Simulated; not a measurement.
# Al$_{16}$Ga: single-point calculation

System: Al$_{16}$Ga (slab, 17 atoms in the cell).
Method: DFT, r2SCAN, dispersion d3bj, plane waves, PAW, no spin polarisation.

The structure derives from an entry of the Crystallography Open Database. Figures and captions count atoms from 1; the log counts them from 0 in places.

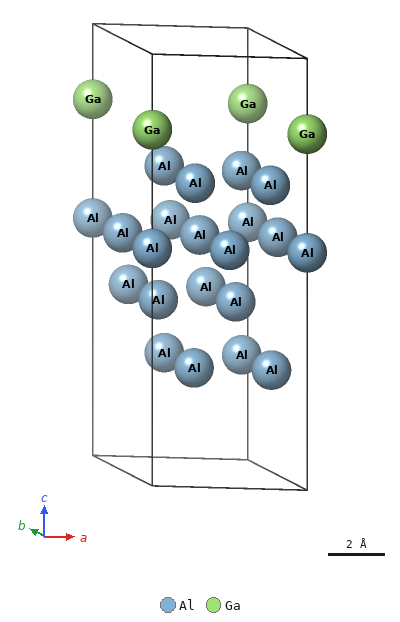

The structure as given in the input (spheres-only view of the cell of the calculation, with the vacuum cut short, seen slightly off an axis). An atom can appear more than once, as a periodic image.

## Input
```yaml
crystal:
  lattice:
    - [5.6324246418, 0.0, 0.0]
    - [-2.8162123209, 4.8778228247, 0.0]
    - [0.0, 0.0, 25.8982831936]
  atoms:
    - { symbol: Al, position: [0.3333333333, 0.1666666667, 0.3282070837] }
    - { symbol: Al, position: [0.3333333333, 0.6666666667, 0.3282070837] }
    - { symbol: Al, position: [0.8333333333, 0.1666666667, 0.3282070837] }
    - { symbol: Al, position: [0.8333333333, 0.6666666667, 0.3282070837] }
    - { symbol: Al, position: [0.6666666667, 0.3333333333, 0.4169939626] }
    - { symbol: Al, position: [0.6666666667, 0.8333333333, 0.4169939626] }
    - { symbol: Al, position: [0.1666666667, 0.3333333333, 0.4169939626] }
    - { symbol: Al, position: [0.1666666667, 0.8333333333, 0.4169939626] }
    - { symbol: Al, position: [0.002052624, 0.501026312, 0.5038135346] }
    - { symbol: Al, position: [0.0, 0.0, 0.5033582346] }
    - { symbol: Al, position: [0.498973688, 0.501026312, 0.5038135346] }
    - { symbol: Al, position: [0.498973688, -0.002052624, 0.5038135346] }
    - { symbol: Al, position: [0.3333333333, 0.6666666667, 0.5941067749] }
    - { symbol: Al, position: [0.343639708, 0.171819854, 0.5908604028] }
    - { symbol: Al, position: [0.828180146, 0.656360292, 0.5908604028] }
    - { symbol: Al, position: [0.828180146, 0.171819854, 0.5908604028] }
    - { symbol: Ga, position: [0.0, 0.0, 0.672312056] }
kpoints:
  mp_grid: { grid: [6, 6, 1], shift: [0.5, 0.5, 0.0] }
hamiltonian:
  xc: r2scan
  dispersion: d3bj
scf:
  occupations: { method: gaussian, width: 0.1 }
output:
  forces: true
  eigenvalues: true
efield:
  axis: 3
  dipole_correction: true
  ramp_width: 0.04
```

Run on 2 threads of Intel Xeon (Granite Rapids), 32 GiB of memory available, shared host.

Launch command:
```bash
dft run input.yaml --threads 2 --pin off --max-ram 5120MiB --backend cpu --events-out ev --progress --plain --runs-dir out
```

## What the program printed
```
Warning: crystal.symmetry: narrowed to the stabiliser of the k-point mesh — unitary ops 6 → 2; excluded 4 operations that carry a point of the 6×6×1 mesh (shift [0.5, 0.5, 0]) off the mesh (the run samples exactly the mesh kpoints.mp_grid names, as under crystal.symmetry.detect: false, and its converged state has the mesh's symmetry, not the crystal's; ε∞, the Born charges and the force constants of a linear response (`dielectric:` by the response, `phonons.method: dfpt`) are averaged over those of the crystal's operations that the state keeps within a tolerance, where `mesh_tensors`, `unaveraged_element` or `gamma_mean_max_change_ev_ang2` stands beside them; a row that `dielectric.field_direction` solves alone is averaged likewise, with nothing beside; a Γ-centred mesh of equal divisions is mapped onto itself by every operation and keeps the whole group, as does a half-shifted one under kpoints.further_shifts: images)
Warning: the engine holds no damping parameters fitted to this dispersion correction and functional, so the run takes those fitted to r2scan beside the three-body term, which d3bj leaves out (hamiltonian.dispersion, under Limitations)
Engine: dft, x86_64-unknown-linux-gnu
Pseudopotentials: kind: paw
Pseudopotential: Al, paw, valence charge 3, recommended cutoff 500 eV (meta_gga), Al.paw
Pseudopotential: Ga, paw, valence charge 13, recommended cutoff 500 eV (meta_gga), Ga.paw
Functional definition: r2SCAN
  parameter k0 = 0.174
  parameter k1 = 0.065
  parameter a1 = 4.9479
  exchange = r2scan_x(k0 = k0, k1 = k1, a1 = a1)
  correlation = r2scan_c
Crystal: 17 atoms, lattice volume = 711.529 Å³
Basis set: ecut = 500 eV, 18077 PW (Γ), exchange–correlation on 180×180×768 points (64 copies of the dense FFT grid, shifted against one another)
Bands: 48, of which v1, the nominal top of the filled ones, is band 31 counted from 1 (30 counted from 0)
Symmetry: 2 space group operations
k-points: 12 of 36 (time reversal used)
Non-local potential: Al, projectors of the file, l = 0: 2, l = 1: 2, l = 2: 1
Non-local potential: Ga, projectors of the file, l = 0: 2, l = 1: 2, l = 2: 3, l = 3: 1
PAW form: soft (Blöchl's): semilocal exchange-correlation on the pseudo side does not see the compensation charge
PAW frozen core: Al, regenerated for the run's functional (the file was generated under x = pbe(κ = 0.804, μ = 0.2195149727645171), c = pbe(β = 0.06672455060314922))
PAW frozen core: Ga, regenerated for the run's functional (the file was generated under x = pbe(κ = 0.804, μ = 0.2195149727645171), c = pbe(β = 0.06672455060314922))
PAW one-centre angular grid: Al, 302 points (default); XC on 160 Gauss nodes
PAW one-centre angular grid: Ga, 590 points (default); XC on 160 Gauss nodes
Initial density: superposition of atomic densities (neutral atoms: chi_scale 0, normalization atom), corrected by the library's trained network
Initial wavefunctions: pseudopotential atomic-orbital guess
Functional: x = r2scan, c = r2scan; τ floored in thin density (d = 2e-4 eV/Å³)
SCF iter   1: F=—  HF=-12435.061080 eV  |F-HF|=—  |Δ(HF+E_count)|=         —  Δρ=3.11e-3  dr2=2.53e-1  dr2_τ=7.46e-2  ethr=1.77e-3  p=-0.045 e·Å  D=-1.14e-2 V/Å  ΔV_dip=0.30 eV  dr2_dipole=4.88e-2  V_vac-E_F(+/−)=4.24/3.94 eV  ⟨swp⟩=12.8  Hψ=3718  notcnv=0  defer=7
efield: sawtooth ramp at fractional position 0.9803 (placed from the atoms, in the widest stretch of the axis that holds none; the zero of the levels goes with the place), width 0.0400; the density the first Hamiltonian is built on has a dipole p = -0.045 e·Å; the dipole correction subtracts the counter field D = -1.14e-2 V/Å, which shifts the + side's vacuum level by +0.30 eV against the − side's; the planar-averaged density in the ramp window peaks in size at 1.1e-5 e/Å³
preconditioner: auto → LDOS  [metal: Δε(μ)=0.039 eV  Ē_g=6.894 eV  σ=0.100 eV  W_gap=0.21  n_scr=80 (ndim 8)  ℏωp=9.9 eV  f_vac=0.510  D(μ)=7.41/eV (n_scr^D=28)  β→1.0]
SCF iter   2: F=—  HF=-12435.161652 eV  |F-HF|=—  |Δ(HF+E_count)|=   1.01e-1  Δρ=1.94e-3  dr2=2.76e-2  dr2_τ=1.84e-4  ethr=4.15e-4  p=-0.028 e·Å  D=-7.21e-3 V/Å  ΔV_dip=0.19 eV  dr2_dipole=8.21e-5  V_vac-E_F(+/−)=4.15/3.96 eV  ⟨swp⟩=2.0  Hψ=1141  notcnv=0  defer=107
SCF iter   3: F=—  HF=-12435.155530 eV  |F-HF|=—  |Δ(HF+E_count)|=   6.12e-3  Δρ=1.44e-3  dr2=1.52e-2  dr2_τ=6.83e-5  ethr=4.52e-5  p=-0.033 e·Å  D=-8.33e-3 V/Å  ΔV_dip=0.22 eV  dr2_dipole=3.32e-3  V_vac-E_F(+/−)=4.17/3.95 eV  ⟨swp⟩=3.0  Hψ=987  notcnv=0  defer=107
SCF iter   4: F=—  HF=-12435.147655 eV  |F-HF|=—  |Δ(HF+E_count)|=   7.87e-3  Δρ=5.47e-4  dr2=3.06e-3  dr2_τ=4.54e-6  ethr=2.49e-5  p=-0.034 e·Å  D=-8.68e-3 V/Å  ΔV_dip=0.22 eV  dr2_dipole=5.28e-4  V_vac-E_F(+/−)=4.17/3.95 eV  ⟨swp⟩=2.1  Hψ=744  notcnv=0  defer=107
SCF iter   5: F=—  HF=-12435.146575 eV  |F-HF|=—  |Δ(HF+E_count)|=   1.08e-3  Δρ=1.37e-4  dr2=1.19e-4  dr2_τ=2.21e-7  ethr=5.02e-6  p=-0.035 e·Å  D=-8.77e-3 V/Å  ΔV_dip=0.23 eV  dr2_dipole=1.91e-5  V_vac-E_F(+/−)=4.17/3.94 eV  ⟨swp⟩=2.0  Hψ=828  notcnv=0  defer=107
SCF iter   6: F=—  HF=-12435.146527 eV  |F-HF|=—  |Δ(HF+E_count)|=   4.80e-5  Δρ=2.27e-5  dr2=7.91e-6  dr2_τ=2.33e-8  ethr=1.95e-7  p=-0.035 e·Å  D=-8.89e-3 V/Å  ΔV_dip=0.23 eV  dr2_dipole=1.39e-6  V_vac-E_F(+/−)=4.17/3.94 eV  ⟨swp⟩=3.0  Hψ=909  notcnv=0  defer=107
SCF iter   7: F=—  HF=-12435.146584 eV  |F-HF|=—  |Δ(HF+E_count)|=   5.76e-5  Δρ=3.39e-6  dr2=2.03e-7  dr2_τ=1.13e-9  ethr=1.30e-8  p=-0.035 e·Å  D=-8.97e-3 V/Å  ΔV_dip=0.23 eV  dr2_dipole=4.94e-8  V_vac-E_F(+/−)=4.17/3.94 eV  ⟨swp⟩=2.0  Hψ=954  notcnv=0  defer=107
SCF iter   8: F=-12435.146585 eV  HF=-12435.146585 eV  |F-HF|=7.02e-9  |Δ(HF+E_count)|=   1.51e-7  Δρ=1.06e-6  dr2=1.76e-8  dr2_τ=9.56e-11  ethr=1.64e-10  p=-0.035 e·Å  D=-8.99e-3 V/Å  ΔV_dip=0.23 eV  dr2_dipole=2.45e-9  V_vac-E_F(+/−)=4.17/3.94 eV  ⟨swp⟩=24.1  Hψ=4035  notcnv=0
SCF 1 converged in 8 iterations: F = -12435.146585 eV  dr2 = 1.76e-8
  greatest PAW one-centre occupation: 0.994 electrons in one spin orbital (limit 2), on the Ga atom at site 16 (counted from 0), in its partial waves of l = 2
```

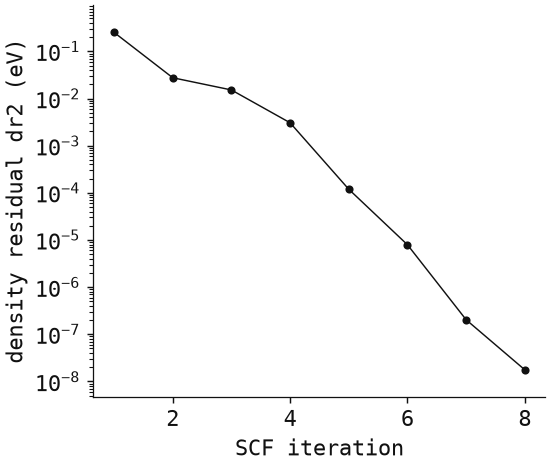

Convergence of the self-consistent field: density residual dr2 against the SCF iteration. The residual falls at every step.

```
SCF converged after 8 iterations
Free energy (F): -12435.146585 eV
Harris-Foulkes:  -12435.146585 eV  (|F-HF|=7.02e-9)
Internal energy: -12435.109517 eV  (E = F + TS)
E sigma→0 (E₀):  -12435.128051 eV
Entropy (-TS):   -0.037068 eV (-2.180 meV/atom)
Fermi energy:    0.801911 eV
Dipole field:    D = -0.009025 V/Å  (p = -0.035486 e·Å, saw-weighted, corrected)
Work function:   Φ+ = 4.1701 eV   Φ− = 3.9364 eV
Levels:          The Fermi level and band energies are counted from a zero that moves with the ramp; work functions are not
--- Per-component energies (eV) ---
  E_band       = -341.412190
  E_kinetic    = 480.066138
  E_local      = -19561.944833  (includes V_loc(G=0)·N_el)
  E_nonlocal   = 579.009989
  E_hartree    = 9580.085841
  E_xc         = -646.026607
  E_vxc        = -552.877451  (∫ρ·V_xc dr)
  E_paw        = -9567.881376  (= ΣΔE_a)
  E_vpaw       = -469.173464  (= ΣTr[D̂ρ^β])
  E_aug_tail   = -0.000053  (compensation charges beyond the density's cutoff)
  E_vtau       = 23.267053  (kinetic-family band-sum trace: ∫τ·v_τ [+ j·A + Jᵃ·Aᵃ] dr)
  E_efield     = 0.000160  (sawtooth field / dipole correction)
  E_vefield    = 0.073031  (∫n·V_field dr)
  E_ewald      = 6705.204676
  E_disp       = -2.008654  (pairwise vdW)
  E_core_change = -1.614799  (= ΣΔE_core)
  E_smearing   = -0.037068  (= −TS)
  E_closure    = -0.000000  (closes the sum)
  Σ components = -12435.146585   (vs F -12435.146585, Δ=0.00e0)
--- Forces (eV/Å), atoms counted from 1 ---
  atom   1  Al    -0.10213197    -0.08156488    -0.01165560
  atom   2  Al    -0.03291431     0.01900309     0.03045484
  atom   3  Al     0.09494887    -0.05481876     0.00834786
  atom   4  Al     0.01957127     0.12923132    -0.01165560
  atom   5  Al     0.00890757    -0.00514279     0.04051216
  atom   6  Al     0.06019892     0.02942781    -0.09153768
  atom   7  Al     0.00461423    -0.06684770    -0.09153768
  atom   8  Al    -0.06465674     0.03732958    -0.11817574
  atom   9  Al     0.00297024     0.00638818     0.04352975
  atom  10  Al     0.00589158    -0.00340150     0.01563644
  atom  11  Al    -0.01022026     0.00590067     0.05563720
  atom  12  Al    -0.00404721    -0.00576640     0.04352975
  atom  13  Al     0.00106039    -0.00061222     0.02136327
  atom  14  Al    -0.05095060    -0.02165407     0.10461895
  atom  15  Al    -0.00672233     0.05495155     0.10461895
  atom  16  Al     0.06349563    -0.03665922     0.09693309
  atom  17  Ga     0.00998074    -0.00576238    -0.24065385
  max |Σ_I F_I| component: 3.39e-5 eV/Å
--- Band table (eV; the first three rows and the last of 12) ---
  k-point 0: bands = ["-14.5234", "-14.5200", "-14.5128", "-14.4898", "-14.4889", "-11.0096", "-9.8575", "-8.2144", "-6.3354", "-6.1647", "-6.0745", "-5.0759", "-5.0072", "-4.6575", "-4.5735", "-4.3111", "-3.5191", "-3.3914", "-3.3673", "-3.2943", "-3.0009", "-2.9779", "-2.2025", "-1.9916", "-1.9139", "-1.8358", "-1.3190", "-0.8246", "-0.6602", "-0.0089", "0.0232", "0.5161", "0.6988", "0.8913", "1.2219", "1.5063", "1.9991", "2.2742", "2.6444", "3.1314", "3.4336", "3.7944", "4.2159", "4.2606", "4.6617", "4.6869", "4.9103", "5.2203"]
  k-point 1: bands = ["-14.5236", "-14.5204", "-14.5126", "-14.4898", "-14.4886", "-10.5538", "-9.4066", "-7.8722", "-7.7680", "-6.8071", "-6.7274", "-5.9817", "-5.5388", "-5.1925", "-4.9704", "-4.2460", "-4.0229", "-3.6429", "-3.1138", "-2.6062", "-2.4710", "-1.9984", "-1.8725", "-1.6122", "-1.2057", "-0.5827", "-0.3958", "-0.2766", "-0.0540", "0.2305", "0.6924", "0.7878", "1.0680", "1.3271", "1.6104", "2.0924", "2.2422", "2.5645", "2.7798", "3.0448", "3.4272", "3.6824", "3.7365", "4.0737", "4.3434", "4.7332", "4.8201", "5.0114"]
  k-point 2: bands = ["-14.5237", "-14.5205", "-14.5125", "-14.4898", "-14.4885", "-9.7377", "-9.1968", "-8.6028", "-8.0660", "-7.1046", "-6.9962", "-6.4310", "-5.9309", "-5.4826", "-5.1961", "-4.3018", "-4.1947", "-3.9734", "-3.0896", "-2.5949", "-1.8654", "-1.6798", "-1.3810", "-0.8592", "-0.6279", "-0.3712", "0.0361", "0.2396", "0.5719", "0.9316", "0.9935", "1.2750", "1.4600", "1.7324", "1.7936", "2.1169", "2.3897", "2.4752", "2.8833", "2.9678", "3.3654", "3.6443", "3.7428", "3.9698", "4.3918", "4.4847", "4.7339", "5.0483"]
  k-point 11: bands = ["-14.5242", "-14.5200", "-14.5125", "-14.4893", "-14.4891", "-10.0091", "-8.9335", "-8.8619", "-7.8123", "-7.2593", "-6.3366", "-6.2432", "-6.1780", "-5.4385", "-5.0868", "-4.9514", "-4.0554", "-3.4248", "-3.4183", "-2.9089", "-1.8018", "-1.4235", "-1.3208", "-0.8585", "-0.8498", "-0.6567", "0.0882", "0.1912", "0.7665", "0.8741", "1.0415", "1.3149", "1.4574", "1.5137", "1.7398", "1.7504", "2.0592", "2.4145", "2.4751", "2.9662", "3.2777", "3.6295", "3.9471", "4.2351", "4.2597", "4.5688", "4.6330", "4.9452"]
```

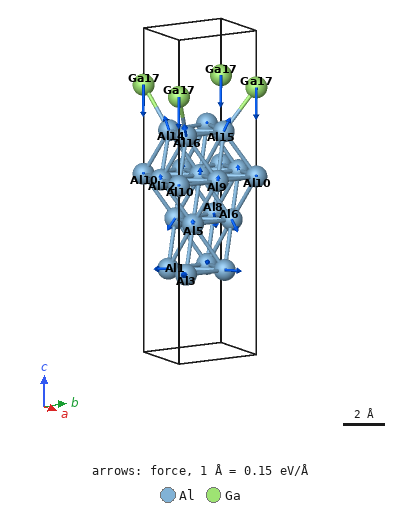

Forces on the atoms as blue arrows (ball-and-stick view of the cell of the calculation, with the vacuum cut short, seen slightly off an axis; atoms are numbered from 1 in the order of the input). The largest act on Ga17 (0.24 eV/Å); Al8 (0.14 eV/Å); Al1, Al4 (0.13 eV/Å); Al14, Al15, Al16 (0.12 eV/Å), among others. The geometry is not a stationary point of this energy.

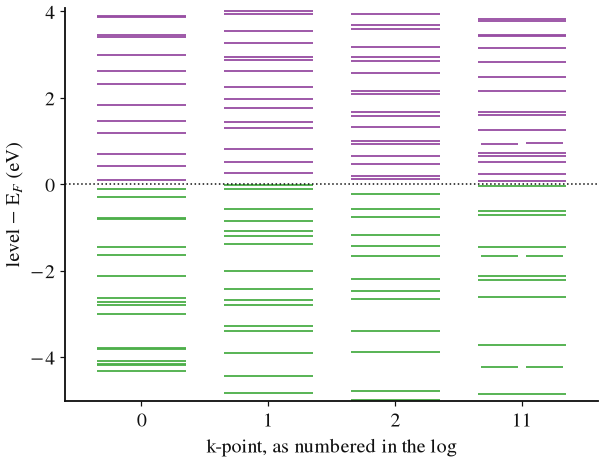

Kohn–Sham levels near the Fermi level (dotted) at the few k-points that the log prints; levels within 0.02 eV of each other stand side by side. The system is metallic on the full mesh.

## Results in brief

- outcome: converged
- electrons treated: 61
- free energy: −12435.1466 eV
- Fermi energy: 0.802 eV
- gap on the k-point mesh: none (metallic)
- largest force (length of the vector): 0.241 eV/Å
- wall time: 25 s (CPU time 50 s)
- peak memory: 2.5 GiB

## Remarks

Settings chosen away from the usual ones: kpoints.mp_grid.shift set to [0.5, 0.5, 0.0]; hamiltonian.xc set to r2scan (from pbe); basis.ecutwfc removed. Notes on the run: the k-point mesh lowers the symmetry that the run can use; the dispersion correction has no parameters fitted for this combination and takes those fitted for r2SCAN with other terms.
